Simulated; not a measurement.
# HfB₂: zone-centre modes as displacements

HfB₂ (space group P6/mmm, No. 191), with a = 3.127 Å and c = 3.447 Å. The arrows show how the atoms move in two of the vibrations at the zone centre; half a period later all arrows turn round. Modes computed with PBEsol by linear response, at the computed lattice constants.

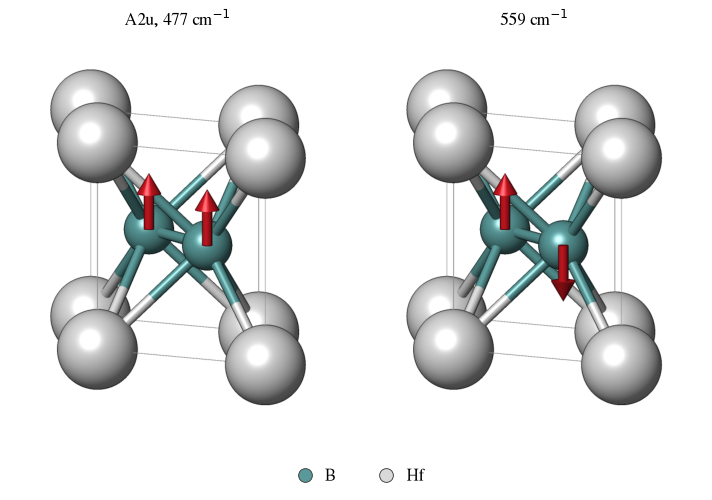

- The A2u mode at 477 cm⁻¹: B has 89 % of the kinetic energy.
- The mode at 559 cm⁻¹: the Hf atom stays at rest and the B atoms move.

Measured cost: 38 s on 4 threads of Arm Neoverse V1, shared host (DFPT phonons, PBEsol, HfB2, 3 atoms, k-mesh 15×15×12, cutoff 420 eV).
